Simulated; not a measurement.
# How the atoms sit in Fe₂B

Fe₂B, tetragonal, space group I4/mcm (No. 140), a = 5.099 Å and c = 4.274 Å. The picture shows the structure after relaxing cell and atoms with RPBE.

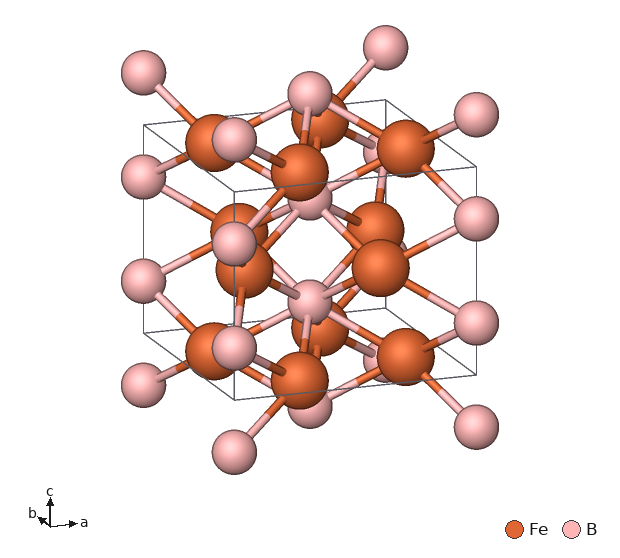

Thin lines mark the conventional cell. Atoms beyond the cell are drawn where they complete the neighbours of those inside.

## Questions

1. How many B atoms surround each Fe, and how far away?
2. And seen from B: to which atoms is it bound?
3. Which formula do these two numbers give?

## Answers

1. Four B, 2.18 Å away.
2. To eight Fe.
3. Each Fe has 4 bonds to B and each B has 8 to Fe, so there are 4/8 B for each Fe: Fe₂B.

Run time: 28 s on 4 threads of Intel Xeon Platinum 8559C (Emerald Rapids), shared host (cell relaxation, RPBE, spin-polarised, Fe2B, 6 atoms, k-mesh 10×10×10, cutoff 420 eV).
